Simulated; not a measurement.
**Collinear magnetic orders of HfCo2**

A self-consistent run ends on one state, which hangs on the start. Several orders of HfCo2 are therefore started and their energies compared.

Main program and level: unnamed code; PBEsol; plane-wave spin-polarised DFT, collinear, default PAW files, self-consistent single point.

In doubt: warnings of the run leave room for a lower electronic state (step 3), so energies may not be the lowest and differences between runs may mislead.

## (1) Set-up

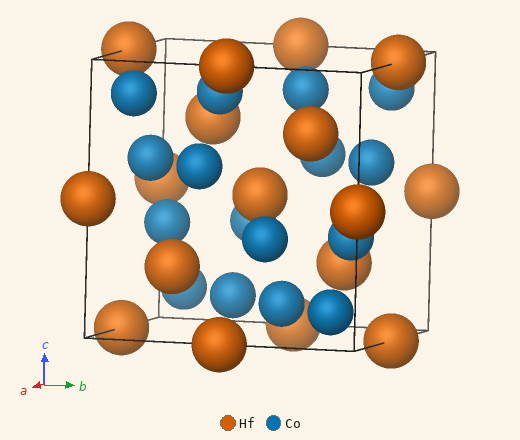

The starting structure, seen slightly off an axis (hafnium orange, cobalt blue). This picture shows the conventional cell, with its axes. Some periodic images of atoms are drawn too.

## (2) Run 1 (ferro ++++)

A self-consistent run from these starting moments shows which magnetic state they lead to.

All moments start parallel, the simplest order.

The input, input.yaml:

```yaml
crystal:
  lattice:
    - [0.0, 3.449, 3.449]
    - [3.449, 0.0, 3.449]
    - [3.449, 3.449, 0.0]
  atoms:
    - { symbol: Hf, position: [0.0, 0.0, 0.0] }
    - { symbol: Hf, position: [0.25, 0.25, 0.25] }
    - { symbol: Co, position: [0.625, 0.625, 0.625], spin: 2.0 }
    - { symbol: Co, position: [0.125, 0.625, 0.625], spin: 2.0 }
    - { symbol: Co, position: [0.625, 0.625, 0.125], spin: 2.0 }
    - { symbol: Co, position: [0.625, 0.125, 0.625], spin: 2.0 }
magnetization:
  spin_polarized: true
kpoints:
  mp_grid: { grid: [10, 10, 10] }
hamiltonian:
  xc: pbesol
scf:
  occupations: { method: fermi_dirac, width: 0.1 }
  lower_state_search: "off"
checkpoint:
  write: ground.run
  compress: false
  write_wavefunctions: false
  write_every: 100000
output:
  write_density: true
  write_potential: true
  elf: true
  volumetric_format: npy
```

Started as:

```sh
$ dft run input.yaml --threads 4 --pin off --max-ram 8192MiB --backend cpu --events-out ev --progress --plain --runs-dir out
```

Numbers of over 12 decimals in the logs are rounded to 6 here.

Output:

```text
Engine: dft, aarch64-unknown-linux-gnu
Pseudopotentials: kind: paw
Pseudopotential: Hf, paw, valence charge 26, recommended cutoff 420 eV (normal), Hf.paw
Pseudopotential: Co, paw, valence charge 17, recommended cutoff 420 eV (normal), Co.paw
Functional definition: PBEsol
  exchange = pbesol_x
  correlation = pbesol_c
Crystal: 6 atoms, lattice volume = 82.056 Å³
Basis set: ecut = 420 eV, 1639 PW (Γ)
Bands: 77, of which v1, the nominal top of the filled ones, is band 60 counted from 1 (59 counted from 0)
Symmetry: 48 space group operations
Space group: Fd-3m (ITA 227), of the structure as read, at distance tolerance 4.3e-5 Å
Magnetic group: BNS 227.128 (UNI 1630), of the structure as read, at distance tolerance 4.3e-5 Å
k-points: 47 of 1000
Non-local potential: Hf, projectors of the file, l = 0: 3, l = 1: 2, l = 2: 2, l = 3: 3
Non-local potential: Co, projectors of the file, l = 0: 3, l = 1: 2, l = 2: 3, l = 3: 1
PAW form: soft (Blöchl's): semilocal exchange-correlation on the pseudo side does not see the compensation charge
PAW frozen core: Hf, regenerated for the run's functional, and the local potential with it (the file was generated under x = pbe(κ = 0.804, μ = 0.219515), c = pbe(β = 0.066725))
PAW frozen core: Co, regenerated for the run's functional, and the local potential with it (the file was generated under x = pbe(κ = 0.804, μ = 0.219515), c = pbe(β = 0.066725))
PAW one-centre angular grid: Hf, 590 points (default); XC on 64 Gauss nodes
PAW one-centre angular grid: Co, 590 points (default); XC on 64 Gauss nodes
Initial density: superposition of atomic densities (chi_scale 0.1, normalization cell, long waves kept (reshape's long-wave potential 0.00 eV rms))
Starting moments: Σ|m| = 8 μB on 4 of 6 sites
Initial wavefunctions: pseudopotential atomic-orbital guess
Functional: x = pbesol(κ = 0.804, μ = 0.123457), c = pbesol(β = 0.046)
SCF iter   1: F=—  HF=-51572.984939 eV  |F-HF|=—  |Δ(HF+E_count)|=         —  Δρ=1.54e-1 (↑1.54e-1 ↓1.00e-1)  dr2=3.53e1  dr2_m=8.90e-1  M=5.456 μB ∫|m|=6.400 μB  β_m=0.30  ethr=3.10e-3  ⟨swp⟩=5.4  Hψ=21555  notcnv=0  defer=104
preconditioner: auto → Kerker (q_TF=auto, 2.907 Å⁻¹)  [metal: Δε(μ)=0.003 eV  Ē_g=13.887 eV  σ=0.100 eV  W_gap=0.01  n_scr=26 (ndim 8)  ℏωp=37.6 eV  f_vac=0.000  D(μ)=8.54/eV (n_scr^D=112)]
spin=Collinear: Kerker preconditioning applied to the charge; magnetization (m = ρ↑ − ρ↓) channel mixes plain (no charge-response kernel on spin).
SCF iter   2: F=—  HF=-51571.061297 eV  |F-HF|=—  |Δ(HF+E_count)|=    1.92e0  Δρ=1.23e-1 (↑2.98e-2 ↓1.23e-1)  dr2=1.18e1  dr2_m=3.31e0  M=3.468 μB ∫|m|=4.750 μB  β_m=0.30  ethr=3.10e-3  ⟨swp⟩=3.0  Hψ=16011  notcnv=0  defer=344
SCF iter   3: F=—  HF=-51570.325961 eV  |F-HF|=—  |Δ(HF+E_count)|=   7.35e-1  Δρ=4.27e-2 (↑4.27e-2 ↓3.55e-2)  dr2=8.43e-1  dr2_m=1.03e0  M=3.821 μB ∫|m|=5.168 μB  β_m=0.30  ethr=3.10e-3  ⟨swp⟩=2.7  Hψ=11513  notcnv=0  defer=362
SCF iter   4: F=—  HF=-51570.920997 eV  |F-HF|=—  |Δ(HF+E_count)|=   5.95e-1  Δρ=4.97e-2 (↑1.93e-2 ↓4.97e-2)  dr2=1.11e0  dr2_m=6.40e-1  M=3.609 μB ∫|m|=5.117 μB  β_m=0.30  ethr=7.02e-4  ⟨swp⟩=3.0  Hψ=14715  notcnv=0  defer=362
SCF iter   5: F=—  HF=-51570.323423 eV  |F-HF|=—  |Δ(HF+E_count)|=   5.98e-1  Δρ=3.52e-2 (↑1.80e-2 ↓3.52e-2)  dr2=3.40e-1  dr2_m=5.18e-1  M=3.422 μB ∫|m|=4.890 μB  β_m=0.30  ethr=7.02e-4  ⟨swp⟩=3.0  Hψ=14496  notcnv=0  defer=359
SCF iter   6: F=—  HF=-51570.332195 eV  |F-HF|=—  |Δ(HF+E_count)|=   8.77e-3  Δρ=2.12e-2 (↑1.94e-2 ↓2.12e-2)  dr2=1.17e-2  dr2_m=3.09e-1  M=3.364 μB ∫|m|=4.841 μB  β_m=0.30  ethr=2.83e-4  ⟨swp⟩=1.5  Hψ=7213  notcnv=0  defer=359
SCF iter   7: F=—  HF=-51570.355771 eV  |F-HF|=—  |Δ(HF+E_count)|=   2.36e-2  Δρ=1.79e-2 (↑1.79e-2 ↓1.61e-2)  dr2=1.87e-3  dr2_m=2.17e-1  M=3.273 μB ∫|m|=4.749 μB  β_m=0.30  ethr=9.77e-6  ⟨swp⟩=2.0  Hψ=12668  notcnv=0  defer=359
SCF iter   8: F=—  HF=-51570.374991 eV  |F-HF|=—  |Δ(HF+E_count)|=   1.92e-2  Δρ=1.60e-2 (↑1.60e-2 ↓1.32e-2)  dr2=5.01e-3  dr2_m=1.60e-1  M=3.190 μB ∫|m|=4.657 μB  β_m=0.30  ethr=1.56e-6  ⟨swp⟩=2.1  Hψ=12886  notcnv=0  defer=359
Mixer restart at iter 8: flushing history
spin-set hold released at iteration 8 (site moments contracting): the magnetisation degrees of freedom join the quasi-Newton model from the next iteration; the mixer history was flushed
SCF iter   9: F=—  HF=-51570.386088 eV  |F-HF|=—  |Δ(HF+E_count)|=   1.11e-2  Δρ=1.32e-2 (↑1.32e-2 ↓1.32e-2)  dr2=8.09e-4  dr2_m=1.31e-1  M=3.098 μB ∫|m|=4.550 μB  β_m=0.42  ethr=1.56e-6  ⟨swp⟩=1.5  Hψ=7793  notcnv=0  defer=359
SCF iter  10: F=—  HF=-51570.426605 eV  |F-HF|=—  |Δ(HF+E_count)|=   4.05e-2  Δρ=1.54e-2 (↑1.54e-2 ↓2.80e-3)  dr2=1.97e-1  dr2_m=3.22e-2  M=2.897 μB ∫|m|=4.250 μB  β_m=0.37  ethr=6.74e-7  ⟨swp⟩=2.9  Hψ=15018  notcnv=0  defer=359
SCF iter  11: F=—  HF=-51570.425734 eV  |F-HF|=—  |Δ(HF+E_count)|=   8.71e-4  Δρ=7.71e-3 (↑1.10e-3 ↓7.71e-3)  dr2=3.47e-2  dr2_m=1.42e-2  M=2.530 μB ∫|m|=3.791 μB  β_m=0.60  ethr=6.74e-7  ⟨swp⟩=2.6  Hψ=15205  notcnv=0  defer=359
SCF iter  12: F=—  HF=-51570.430237 eV  |F-HF|=—  |Δ(HF+E_count)|=   4.50e-3  Δρ=5.22e-3 (↑9.12e-4 ↓5.22e-3)  dr2=2.56e-2  dr2_m=3.92e-3  M=2.386 μB ∫|m|=3.510 μB  β_m=0.76  ethr=6.74e-7  ⟨swp⟩=2.1  Hψ=12351  notcnv=0  defer=359
SCF iter  13: F=—  HF=-51570.431409 eV  |F-HF|=—  |Δ(HF+E_count)|=   1.17e-3  Δρ=1.72e-3 (↑1.72e-3 ↓9.47e-4)  dr2=4.91e-3  dr2_m=1.69e-4  M=2.317 μB ∫|m|=3.304 μB  β_m=0.88  ethr=6.74e-7  ⟨swp⟩=2.5  Hψ=13044  notcnv=0  defer=359
SCF iter  14: F=—  HF=-51570.431790 eV  |F-HF|=—  |Δ(HF+E_count)|=   3.81e-4  Δρ=1.26e-3 (↑1.26e-3 ↓8.10e-4)  dr2=2.72e-3  dr2_m=4.50e-5  M=2.279 μB ∫|m|=3.216 μB  β_m=0.69  ethr=6.74e-7  ⟨swp⟩=2.0  Hψ=10430  notcnv=0  defer=359
SCF iter  15: F=—  HF=-51570.431636 eV  |F-HF|=—  |Δ(HF+E_count)|=   1.54e-4  Δρ=1.70e-4 (↑1.70e-4 ↓1.23e-4)  dr2=8.32e-6  dr2_m=1.51e-5  M=2.240 μB ∫|m|=3.146 μB  β_m=0.65  ethr=6.74e-7  ⟨swp⟩=2.0  Hψ=9231  notcnv=0  defer=359
SCF iter  16: F=—  HF=-51570.431667 eV  |F-HF|=—  |Δ(HF+E_count)|=   3.06e-5  Δρ=1.46e-4 (↑3.24e-5 ↓1.46e-4)  dr2=9.82e-6  dr2_m=4.70e-6  M=2.227 μB ∫|m|=3.122 μB  β_m=0.82  ethr=6.93e-9  ⟨swp⟩=2.2  Hψ=12750  notcnv=0  defer=359
SCF iter  17: F=—  HF=-51570.431672 eV  |F-HF|=—  |Δ(HF+E_count)|=   4.99e-6  Δρ=3.35e-5 (↑3.35e-5 ↓2.41e-5)  dr2=2.29e-6  dr2_m=4.41e-8  M=2.218 μB ∫|m|=3.105 μB  β_m=0.91  ethr=6.93e-9  ⟨swp⟩=2.0  Hψ=10690  notcnv=0  defer=359
SCF iter  18: F=—  HF=-51570.431672 eV  |F-HF|=—  |Δ(HF+E_count)|=   2.94e-8  Δρ=9.61e-6 (↑5.31e-6 ↓9.61e-6)  dr2=1.41e-7  dr2_m=7.05e-9  M=2.216 μB ∫|m|=3.102 μB  β_m=0.96  ethr=1.91e-9  ⟨swp⟩=1.4  Hψ=7082  notcnv=0  defer=359
SCF iter  19: F=-51570.431672 eV  HF=-51570.431672 eV  |F-HF|=7.42e-10  |Δ(HF+E_count)|=  2.91e-10  Δρ=1.65e-6 (↑1.65e-6 ↓1.51e-6)  dr2=1.23e-9  dr2_m=8.57e-10  M=2.216 μB ∫|m|=3.102 μB  ethr=8.33e-11  ⟨swp⟩=8.5  Hψ=19928  notcnv=0
SCF 1 converged in 19 iterations: F = -51570.431672 eV  dr2 = 1.23e-9
  greatest PAW one-centre occupation: 1.000 electrons in one spin orbital (limit 2), on the Co atom at site 3 (counted from 0), in its partial waves of l = 0
SCF converged after 19 iterations
Magnetization: 2.2161 μB (61.1081 up, 58.8919 down)
Absolute magnetization: 3.1039 μB (∫|ρ↑−ρ↓|, with the PAW one-centre terms)
Spin contamination: 0.1174 ħ² per cell (⟨S²⟩ above its minimum at these occupations)
Per-site moments (μB) at R_I (Å): [(-0.111056, 1.179651), (-0.111056, 1.179651), (0.662434, 1.006010), (0.662434, 1.006010), (0.662434, 1.006010), (0.662434, 1.006010)]
Free energy (F): -51570.431672 eV
Harris-Foulkes:  -51570.431672 eV  (|F-HF|=7.42e-10)
Internal energy: -51570.171694 eV  (E = F + TS)
E sigma→0 (E₀):  -51570.301683 eV
Entropy (-TS):   -0.259978 eV (-43.330 meV/atom)
Fermi energy:    20.583394 eV
--- Per-component energies (eV) ---
  E_band       = -717.934236
  E_kinetic    = 2672.302596
  E_local      = -20560.449108  (includes V_loc(G=0)·N_el)
  E_nonlocal   = -663.761118
  E_hartree    = 9147.043430
  E_xc         = -1230.312245
  E_vxc        = -1355.020165  (∫ρ·V_xc dr)
  E_paw        = -19540.866186  (= ΣΔE_a)
  E_vpaw       = 894.907594  (= ΣTr[D̂ρ^β])
  E_aug_tail   = 0.000273  (compensation charges beyond the density's cutoff)
  E_ewald      = -21397.385195
  E_core_change = 3.255860  (= ΣΔE_core)
  E_smearing   = -0.259978  (= −TS)
  E_closure    = 0.000000  (closes the sum)
  Σ components = -51570.431672   (vs F -51570.431672, Δ=0.00e0)
--- Band table (eV; the first three rows and the last of 94) ---
  k-point 0 ↑: bands = [... 56 lower, 19.6355, 19.6355, 19.9936, 19.9936, 19.9936, 20.8712, 20.8712, 20.8712, ... 13 higher]
  k-point 1 ↑: bands = [... 56 lower, 19.6989, 19.6989, 19.8917, 20.0666, 20.0666, 20.8712, 20.8825, 20.9775, ... 13 higher]
  k-point 2 ↑: bands = [... 56 lower, 19.6187, 19.7994, 19.7994, 20.3471, 20.3471, 20.4454, 20.8712, 21.1585, ... 13 higher]
  k-point 46 ↓: bands = [... 56 lower, 19.9912, 19.9912, 20.6635, 20.6635, 21.0160, 21.0160, 21.9954, 21.9954, ... 13 higher]
```

It took 22 s on 4 threads of Arm Neoverse V1, shared host; peak memory 0.79 GiB.

Site moment by atom:

```
atom  site moment (μB)
 Hf1            -0.111
 Hf2            -0.111
 Co3             0.662
 Co4             0.662
 Co5             0.662
 Co6             0.662
```

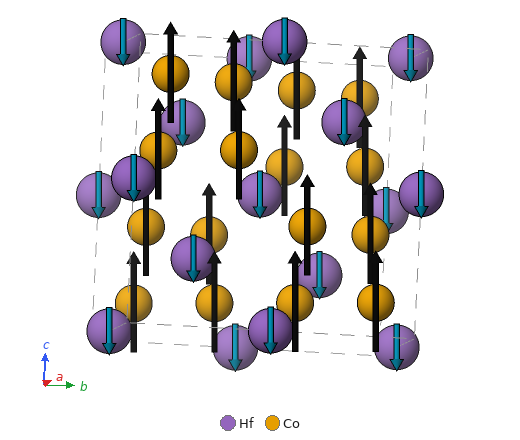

Site moment as arrows, the longest 0.662 μB. Up and down stand for the sign. Arrows give size and sign along the axis of quantisation, drawn up and down the page. Each arrow also spans its atom, so small moments look longer than they are. The two directions have two colours. Some periodic images of atoms are drawn too.

The run ends ferromagnetic, with moments up to 0.662 μB.

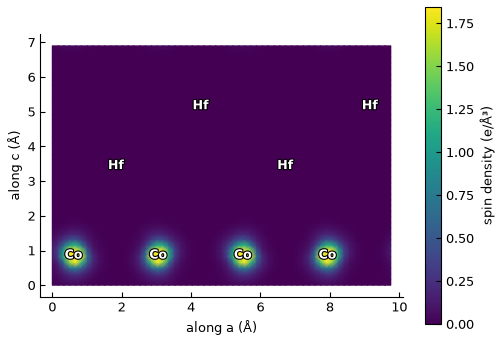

Spin density in the ac plane of a cell with a along [110], b along [-110] and c along [001] of the cube at fractional y = 0.000, with atoms of Hf and Co within 0.2 Å of it. The map starts off the cell's origin, so that atoms lie inside it.

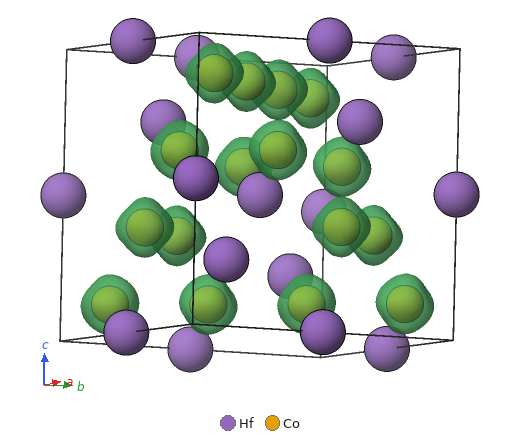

Surface of spin density = 0.11 e/Å³, which holds about 70 % of the integral of its size.

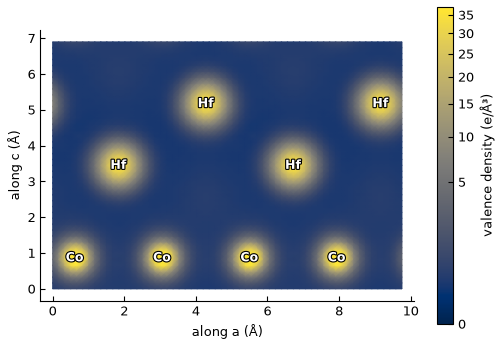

Valence density in the ac plane of a cell with a along [110], b along [-110] and c along [001] of the cube at fractional y = 0.000, with atoms of Hf and Co within 0.2 Å of it. It is the smooth field of the valence electrons, not physical close to the nuclei. The map starts off the cell's origin, so that atoms lie inside it. The colour scale is stretched toward low values.

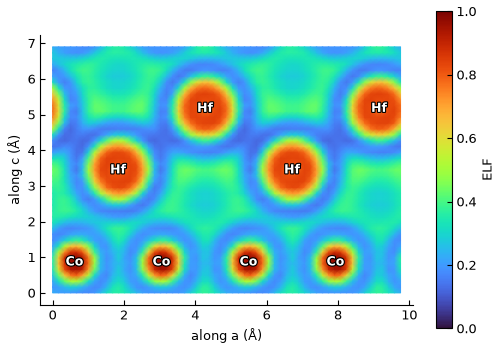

ELF in the ac plane of a cell with a along [110], b along [-110] and c along [001] of the cube at fractional y = 0.000, with atoms of Hf and Co within 0.2 Å of it. It is the smooth field of the valence electrons, not physical close to the nuclei. The map starts off the cell's origin, so that atoms lie inside it.

## (3) Run 2 (antiferro ++−−)

Opposed moments come next; the k mesh has the same density, so that energies compare.

input.yaml, the sections that differ from step 2:

```yaml
crystal:
  lattice:
    - [0.0, 3.449, 3.449]
    - [3.449, 0.0, 3.449]
    - [3.449, 3.449, 0.0]
  atoms:
    - { symbol: Hf, position: [0.0, 0.0, 0.0] }
    - { symbol: Hf, position: [0.25, 0.25, 0.25] }
    - { symbol: Co, position: [0.625, 0.625, 0.625], spin: 2.0 }
    - { symbol: Co, position: [0.125, 0.625, 0.625], spin: 2.0 }
    - { symbol: Co, position: [0.625, 0.625, 0.125], spin: -2.0 }
    - { symbol: Co, position: [0.625, 0.125, 0.625], spin: -2.0 }
# magnetization, kpoints, hamiltonian, scf, checkpoint: as in step 2
# output: removed
```

Output:

```text
[...]
Crystal: 6 atoms, lattice volume = 82.056 Å³
Basis set: ecut = 420 eV, 1639 PW (Γ)
Bands: 77, of which v1, the nominal top of the filled ones, is band 60 counted from 1 (59 counted from 0)
Symmetry: 8 space group operations
[...]
k-points: 171 of 1000
[...]
Starting moments: Σ|m| = 8 μB on 4 of 6 sites
Starting magnetic order: altermagnet, d-wave, planar spin-momentum locking; spin-degenerate planes through Γ normal to [1 -1 1], [1 1 -1] of the run's lattice
[...]
SCF iter   1: F=—  HF=-51572.737507 eV  |F-HF|=—  |Δ(HF+E_count)|=         —  Δρ=1.34e-1 (↑1.34e-1 ↓1.34e-1)  dr2=3.70e1  dr2_m=1.26e0  M=0.000 μB ∫|m|=5.967 μB  β_m=0.30  ethr=3.10e-3  ⟨swp⟩=4.9  Hψ=78451  notcnv=0  defer=754
[...]
SCF iter  34: F=-51570.411279 eV  HF=-51570.411279 eV  |F-HF|=7.28e-12  |Δ(HF+E_count)|=  1.16e-10  Δρ=2.58e-7 (↑2.46e-7 ↓2.58e-7)  dr2=8.34e-12  dr2_m=4.49e-11  M=0.000 μB ∫|m|=0.000 μB  ethr=1.00e-12  ⟨swp⟩=1.5  Hψ=55639  notcnv=0
WARN: the starting moments were not kept: the SCF closed with an absolute magnetisation of 1.2e-4 μB, where they sum to 8 μB in size (4 sites). That is at most 0.1 of that sum. Measured as dr2_m measures the in/out step, that magnetisation stands 8.6e-9 eV from none, at or under the dr2_threshold of 1.0e-7 eV: it is no larger than a step whose dr2_m would equal this threshold. The system may hold no moment; this SCF  [...]
The SCF converged. Along the directions that its mixing steps explored, a Ritz value of the dielectric operator 1 − χ₀K read negative at each of the last 4 readings (its real part and the size of its imaginary part sum to between -0.069 and -0.068).
SCF 1 converged in 34 iterations: F = -51570.411279 eV  dr2 = 8.34e-12
[...]
No search for a lower state was made along the close's negative reading: the deck asks for none (scf.lower_state_search: off) (following: asked_to_warn; scf.lower_state_search in the input reference).
SCF converged after 34 iterations
Magnetization: 0.0001 μB (60.0000 up, 60.0000 down)
Absolute magnetization: 0.0001 μB (∫|ρ↑−ρ↓|, with the PAW one-centre terms)
[...]
Per-site moments (μB) at R_I (Å): [(-4.156717430078502e-6, 1.179651), (-4.156717430790267e-6, 1.179651), (2.466567039764885e-5, 1.006010), (2.4665670397049785e-5, 1.006010), (3.1785657564407074e-5, 1.006010), (3.178565756351361e-5, 1.006010)]
Free energy (F): -51570.411279 eV
[...]
Internal energy: -51570.127204 eV  (E = F + TS)
E sigma→0 (E₀):  -51570.269241 eV
Entropy (-TS):   -0.284075 eV (-47.346 meV/atom)
Fermi energy:    20.549879 eV
[...]
```

It took 2.2 min on 4 threads; peak memory 1.6 GiB.

The site moment vanishes on all atoms.

The run ends non-magnetic by the rule used here (no moment over 0.15 μB; the largest is 0.000), 3.40 meV an atom above the first run in free energy.

(Continued in part 2 of 2.)

[Logs and program files are shortened in this print: banners, set-up blocks, solver, clock and traceback lines can be left out without a mark of their own.]

[Logs are printed without paths, hosts, clocks, repeated set-up lines and the standing remarks that a program may print on its own settings, such as how far it seeks lower states.]

[Hosts, paths, dates, database ids (printed as entryN), source tags and the programs' standing remarks are cut or masked in the printed files.]

[Where a cell is said to come from a database of computed structures, the database is the Materials Project.]
